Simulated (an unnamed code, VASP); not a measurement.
# CdSe (Cadmoselite): VASP beside the unnamed code

One calculation is typed for both programs; each brings its own data sets. How far apart do they land? Valence electrons are named where the data sets of a main pair hold unlike numbers.

Main program and level: unnamed code; plane waves, with VASP 6.6.1 beside it; band structure at HSE03 and band structure at r2SCAN-EpsX with an exact-exchange share of 0.075.

The database entry behind the starting cell differs from later determinations by our own check (inner coordinate of an old entry), so it need not match the best structure at ambient conditions.

## 1. Set-up

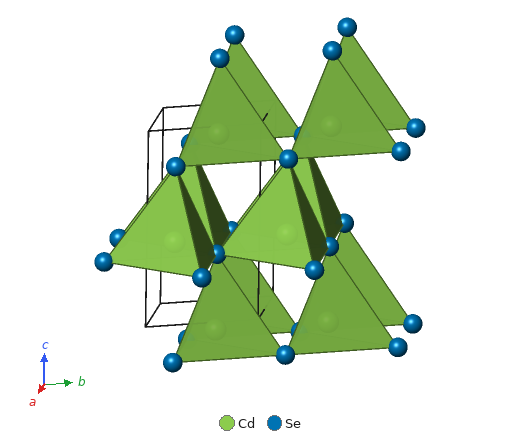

The cell as given, slightly off an axis (cadmium green, selenium blue). 2×2×1 cells are drawn. Some periodic images of atoms are drawn too.

As a file:

```
Cd Se
1.0
     4.30000    0.00000    0.00000
    -2.15000    3.72391    0.00000
     0.00000    0.00000    7.02000
Cd Se
2 2
Direct
  0.33333 0.66667 0.00000
  0.66667 0.33333 0.50000
  0.33333 0.66667 0.38500
  0.66667 0.33333 0.88500
```

## 2. VASP: band structure, HSE03

The same path points are solved in both programs, so levels can be compared one by one.

Lines of VASP's logs that name or quote its potential files are left out.

The run reads the wave functions of an earlier VASP run, which isn't shown here.

Contents of INCAR:

```
SYSTEM = CdSe
PREC = Accurate
ENCUT = 400
EDIFF = 1E-06
NELM = 100
ISMEAR = 0
SIGMA = 0.02
LREAL = .FALSE.
ALGO = Normal
LHFCALC = .TRUE.
AEXX = 0.25
GGA = PE
HFSCREEN = 0.3
LASPH = .TRUE.
NBANDS = 24
PRECFOCK = Fast
LORBIT = 11
LWAVE = .FALSE.
LCHARG = .FALSE.
KPAR = 4
```

Contents of POSCAR:

```
CdSe
1.0
    4.3000000000      0.0000000000      0.0000000000
   -2.1500000000      3.7239092363      0.0000000000
    0.0000000000      0.0000000000      7.0200000000
Cd Se
2 2
Direct
    0.3333333333      0.6666666667      0.0000000000
    0.6666666667      0.3333333333      0.5000000000
    0.3333333333      0.6666666667      0.3850000000
    0.6666666667      0.3333333333      0.8850000000
```

Contents of KPOINTS:

```
Automatic mesh
0
Gamma
4 4 2
0 0 0
```

Contents of KPOINTS_OPT:

```
Line mode
6
Line-mode
Reciprocal
  0.00000000   0.00000000   0.00000000 GAMMA
  0.50000000   0.00000000   0.00000000 M

  0.50000000   0.00000000   0.00000000 M
  0.33333333   0.33333333   0.00000000 K

  0.33333333   0.33333333   0.00000000 K
  0.00000000   0.00000000   0.00000000 GAMMA

  0.00000000   0.00000000   0.00000000 GAMMA
  0.00000000   0.00000000   0.50000000 A

  0.00000000   0.00000000   0.50000000 A
  0.50000000   0.00000000   0.50000000 L

  0.50000000   0.00000000   0.50000000 L
  0.33333333   0.33333333   0.50000000 H

  0.33333333   0.33333333   0.50000000 H
  0.00000000   0.00000000   0.50000000 A

  0.50000000   0.00000000   0.50000000 L
  0.50000000   0.00000000   0.00000000 M

  0.33333333   0.33333333   0.00000000 K
  0.33333333   0.33333333   0.50000000 H
```

PAW data sets: Cd and Se (PBE family, release 64).

Run with:

```console
> mpirun -np 8 vasp_std
```

Numbers of over 12 decimals in the logs are rounded to 6 here.

Log:

```text
[banner, memory and clock lines left out]
running    8 mpi-ranks, on    1 nodes
 distrk:  each k-point on    2 cores,    4 groups
 distr:  one band on    1 cores,    2 groups

 POSCAR found type information on POSCAR CdSe
 POSCAR found :  2 types and       4 ions
|                                                                             |
|           W    W    AA    RRRRR   N    N  II  N    N   GGGG   !!!           |
|           W    W   A  A   R    R  NN   N  II  NN   N  G    G  !!!           |
|           W    W  A    A  R    R  N N  N  II  N N  N  G       !!!           |
|           W WW W  AAAAAA  RRRRR   N  N N  II  N  N N  G  GGG   !            |
|           WW  WW  A    A  R   R   N   NN  II  N   NN  G    G                |
|           W    W  A    A  R    R  N    N  II  N    N   GGGG   !!!           |
|                                                                             |
|     For optimal performance we recommend to set                             |
|       NCORE = 2 up to number-of-cores-per-socket                            |
|     NCORE specifies how many cores store one orbital (NPAR=cpu/NCORE).      |
|     This setting can greatly improve the performance of VASP for DFT.       |
|     The default, NCORE=1 might be grossly inefficient on modern             |
|     multi-core architectures or massively parallel machines. Do your        |
|     Unfortunately you need to use the default for GW and RPA                |
|     calculations (for HF NCORE is supported but not extensively tested      |
|     yet).                                                                   |
|                                                                             |

 LDA part: xc-table for (Slater+PW92), standard interpolation
 found WAVECAR, reading the header
 POSCAR, INCAR and KPOINTS ok, starting setup
 FFT: planning ... GRIDC
 FFT: planning ... GRID_SOFT
 FFT: planning ... GRID
 reading WAVECAR
 the WAVECAR file was read successfully
 initial charge from wavefunction
 entering main loop
       N       E                     dE             d eps       ncg     rms          rms(c)
DAV:   1    -0.131815519377E+02   -0.13182E+02   -0.94861E-01   392   0.782E+00    0.287E+00
DAV:   2    -0.131870203863E+02   -0.54684E-02   -0.79372E-02   432   0.309E+00    0.171E+00
DAV:   3    -0.131845460761E+02    0.24743E-02   -0.59707E-03   448   0.795E-01    0.104E+00
DAV:   4    -0.131839451674E+02    0.60091E-03   -0.77198E-04   440   0.228E-01    0.616E-01
DAV:   5    -0.131837821005E+02    0.16307E-03   -0.15123E-04   448   0.795E-02    0.359E-01
DAV:   6    -0.131837319609E+02    0.50140E-04   -0.26630E-05   448   0.361E-02    0.207E-01
DAV:   7    -0.131837143113E+02    0.17650E-04   -0.57969E-06   440   0.181E-02    0.119E-01
DAV:   8    -0.131837085646E+02    0.57467E-05   -0.24589E-06   376   0.111E-02    0.675E-02
DAV:   9    -0.131837069044E+02    0.16602E-05   -0.10518E-06   304   0.715E-03    0.387E-02
DAV:  10    -0.131837065205E+02    0.38394E-06   -0.39391E-07   264   0.443E-03
   1 F= -.13183707E+02 E0= -.13183707E+02  d E =-.619817E-11
 Start KPOINTS_OPT (optional k-point list driver)
k-point batch [1-8\54]
       N       E                     dE             ncg
DAV:   1     0.327708186296E+03   -0.45919E+04      384
DAV:   2    -0.174062472507E+04   -0.20683E+04      432
DAV:   3    -0.188090082545E+04   -0.14028E+03      440
DAV:   4    -0.188377805802E+04   -0.28772E+01      456
DAV:   5    -0.188380497495E+04   -0.26917E-01      448
DAV:   6    -0.188380523546E+04   -0.26051E-03      448
DAV:   7    -0.188380523933E+04   -0.38663E-05      384
DAV:   8    -0.188380523943E+04   -0.98750E-07      320
[...]
k-point batch [49-54\54]
       N       E                     dE             ncg
DAV:   1     0.211673890407E+04   -0.59710E+04      288
DAV:   2     0.585333760884E+03   -0.15314E+04      320
DAV:   3     0.492242698695E+03   -0.93091E+02      368
DAV:   4     0.490639063398E+03   -0.16036E+01      344
DAV:   5     0.490627428109E+03   -0.11635E-01      336
DAV:   6     0.490627348662E+03   -0.79448E-04      328
DAV:   7     0.490627347934E+03   -0.72758E-06      240
```

From OUTCAR (step 2):

```text
ion  position               nearest neighbor table
   1  0.333  0.667  0.000-   4 2.61   4 2.61   4 2.61   3 2.70
   2  0.667  0.333  0.500-   3 2.61   3 2.61   3 2.61   4 2.70
   3  0.333  0.667  0.385-   2 2.61   2 2.61   2 2.61   1 2.70
   4  0.667  0.333  0.885-   1 2.61   1 2.61   1 2.61   2 2.70

  LATTYP: Found a hexagonal cell.
 ALAT       =     4.3000000000
 C/A-ratio  =     1.6325581395

 Subroutine GETGRP returns: Found 12 space group operations
 (whereof  6 operations were pure point group operations)

The static configuration has the point symmetry C_3v.
 The point group associated with its full space group is C_6v.

 Found      8 irreducible k-points:

   k-points           NKPTS =      8   k-points in BZ     NKDIM =     32   number of bands    NBANDS=     24

   dimension x,y,z NGX =    28 NGY =   28 NGZ =   48
   dimension x,y,z NGXF=    56 NGYF=   56 NGZF=   96

   ENCUT  =  400.0 eV  29.40 Ry    5.42 a.u.   7.01  7.01 11.45*2*pi/ulx,y,z

   NELECT =      36.0000    total number of electrons

 k-points in reciprocal lattice and weights: Automatic mesh
   0.00000000  0.00000000  0.00000000       0.031
   0.25000000 -0.00000000  0.00000000       0.188
   0.50000000 -0.00000000  0.00000000       0.094
   0.25000000  0.25000000  0.00000000       0.188
   0.00000000  0.00000000  0.50000000       0.031
   0.25000000 -0.00000000  0.50000000       0.188
   0.50000000 -0.00000000  0.50000000       0.094
   0.25000000  0.25000000  0.50000000       0.188

  exchange ACFDT corr.  =         0.00000000  see jH, gK, PRB 81, 115126

 average (electrostatic) potential at core
       1 -33.7275       2 -33.7275       3 -52.8929       4 -52.8929

 E-fermi :   0.5365

 k-point     1 :       0.0000    0.0000    0.0000
  band No.  band energies     occupation
    ...
     14      -0.3123      2.00000
     15      -0.3123      2.00000
     16       0.4485      2.00000
     17       0.4485      2.00000
     18       0.4506      2.00000
     19       1.9309      0.00000
     20       3.3652      0.00000
     21       7.1498      0.00000
     22       7.1498      0.00000
     23       7.4303      0.00000
    ...

 k-point     2 :       0.2500   -0.0000    0.0000
  band No.  band energies     occupation
    ...
     14      -2.1720      2.00000
     15      -1.7657      2.00000
     16      -0.9679      2.00000
     17      -0.0085      2.00000
     18      -0.0010      2.00000
     19       3.8504      0.00000
     20       4.6935      0.00000
     21       6.4586      0.00000
     22       7.1616      0.00000
     23       7.8859      0.00000
    ...

 k-point     3 :       0.5000   -0.0000    0.0000
  band No.  band energies     occupation
    ...
     14      -3.4202      2.00000
     15      -2.2418      2.00000
     16      -1.5072      2.00000
     17      -0.8426      2.00000
     18      -0.4249      2.00000
     19       4.4888      0.00000
     20       4.5046      0.00000
     21       5.9367      0.00000
     22       7.5490      0.00000
     23       7.9072      0.00000
    ...

  energy-cutoff  :      400.00
  volume of cell :      112.41
      direct lattice vectors                 reciprocal lattice vectors
     4.300000000  0.000000000  0.000000000     0.232558140  0.134267504  0.000000000
    -2.150000000  3.723909236  0.000000000     0.000000000  0.268535009  0.000000000
     0.000000000  0.000000000  7.020000000     0.000000000  0.000000000  0.142450142

 POSITION                                       TOTAL-FORCE (eV/Angst)
 -----------------------------------------------------------------------------------
     -0.00000      2.48261      0.00000        -0.000000     -0.000000      0.299615
      2.15000      1.24130      3.51000         0.000000      0.000000      0.299615
     -0.00000      2.48261      2.70270        -0.000000     -0.000000     -0.299615
      2.15000      1.24130      6.21270         0.000000      0.000000     -0.299615
 -----------------------------------------------------------------------------------
    total drift:                               -0.000009      0.000002      0.000074

  FREE ENERGIE OF THE ION-ELECTRON SYSTEM (eV)
  ---------------------------------------------------
  free  energy   TOTEN  =       -13.1837065205 eV

  energy  without entropy=      -13.1837065205  energy(sigma->0) =      -13.18370652

 total charge
# of ion       s       p       d       tot
------------------------------------------
    1        0.416   0.312   9.594  10.322
    2        0.416   0.312   9.594  10.322
    3        1.450   2.464   0.021   3.934
    4        1.450   2.464   0.021   3.934
--------------------------------------------------
tot          3.732   5.551  19.229  28.512

[... 3 further parts left out ...]
```

The k-mesh is coarse for exact exchange; levels may shift by about 0.1 eV on a finer one. Spin-orbit coupling is off here; it would split degenerate levels, and it lifts a valence top of Se p states by about 0.1 eV.

(Continued in part 2 of 3.)

[Lines on the potential files, build, host, timing and source positions are cut from VASP's logs without a mark.]

[Logs are printed without paths, hosts, clocks, repeated set-up lines and the standing remarks that a program may print on its own settings, such as how far it seeks lower states.]

[Hosts, paths, dates, database ids (printed as entryN), source tags and the programs' standing remarks are cut or masked in the printed files.]
